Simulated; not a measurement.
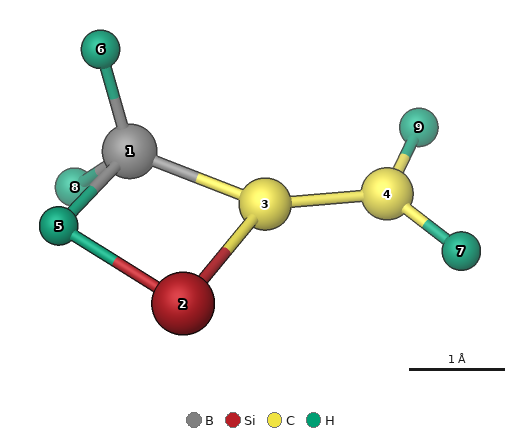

**Figure 1.** The structure (ball-and-stick view, seen at a tilt; atoms are numbered from 1 in the order of the input).

## Run report: C$_{2}$H$_{5}$BSi, single-point calculation

The run: single-point calculation of C$_{2}$H$_{5}$BSi. Method and program: RKS B3LYP-D4/def2-TZVPP.

The geometry comes from this level: PBE0-D4/def2-TZVP.

### The program's output
```
Functional definition: B3LYP
  name "B3LYP"
  cite "Stephens, Devlin, Chabalowski & Frisch, J. Phys. Chem. 98, 11623 (1994) doi:10.1021/j100096a001"
  cite "Becke, Phys. Rev. A 38, 3098 (1988) doi:10.1103/PhysRevA.38.3098"
  cite "Lee, Yang & Parr, Phys. Rev. B 37, 785 (1988) doi:10.1103/PhysRevB.37.785"
  cite "Vosko, Wilk & Nusair, Can. J. Phys. 58, 1200 (1980) doi:10.1139/p80-159"
  parameter a0 = 0.2
  parameter ax = 0.72
  parameter ac = 0.81
  exchange = (1 - a0 - ax)*slater_x + ax*b88_x + a0*exact_x
  correlation = (1 - ac)*vwn_rpa_c + ac*lyp_c
1115 factors; their error is unknown
mean field evaluation 1: about -10696.8125 eV, gradient 6.5e1 eV
mean field evaluation 2: about -10630.5929 eV, gradient 1.4e2 eV
mean field evaluation 4: about -10707.6056 eV, gradient 1.9e1 eV
mean field evaluation 8: about -10708.6768 eV, gradient 1.2e-1 eV
mean field evaluation 16: about -10708.6853 eV, gradient 1.0e-4 eV
mean field -10708.68531327 eV, -393.5369266552 hartree, gradient 3.5e-5 eV, S^2 0.000000; 0 other end points of the search recorded, 0 dependent functions left out
reference -10708.68558253 eV, -393.5369365500 hartree; 18, 18 occupied and 187, 187 virtual orbitals, 1115 factors
Total energy: -10709.00433718 eV, -393.5486505674 hartree
```

This output came from the following input.

### The input
```yaml
crystal:
  periodic: [false, false, false]
  atoms:
    - {symbol: B, position_ang: [1.344533, 0.219560, 0.467680]}
    - {symbol: Si, position_ang: [0.364202, 1.622532, -1.020919]}
    - {symbol: C, position_ang: [-0.119022, 0.150457, -0.061393]}
    - {symbol: C, position_ang: [-1.258867, -0.539780, 0.024538]}
    - {symbol: H, position_ang: [1.797670, 1.367286, -0.250137]}
    - {symbol: H, position_ang: [1.540791, 0.666336, 1.570597]}
    - {symbol: H, position_ang: [-2.147395, -0.268329, -0.541914]}
    - {symbol: H, position_ang: [2.159134, -0.548286, 0.018920]}
    - {symbol: H, position_ang: [-1.360900, -1.413214, 0.667303]}
basis:
  gaussian: {orbitals: def2-TZVPP}
hamiltonian: {xc: {name: B3LYP}, dispersion: d4}
```

Command:
```bash
dft run in.yaml --threads 2 --pin off --events-out ev --progress --plain --max-ram 4352MiB
```

### Results in brief

| quantity | value |
| --- | --- |
| outcome | converged |
| total energy | −10709.0043 eV |
| mean-field energy | −10708.6856 eV |
| dispersion energy | −0.3188 eV |
| SCF solution under orbital rotations | stable |
| hardware | 2 threads of Arm Neoverse V2, 23 GiB of memory available, shared host |
| wall time | 2.6 s (CPU time 5 s) |
| peak memory | 0.32 GiB |
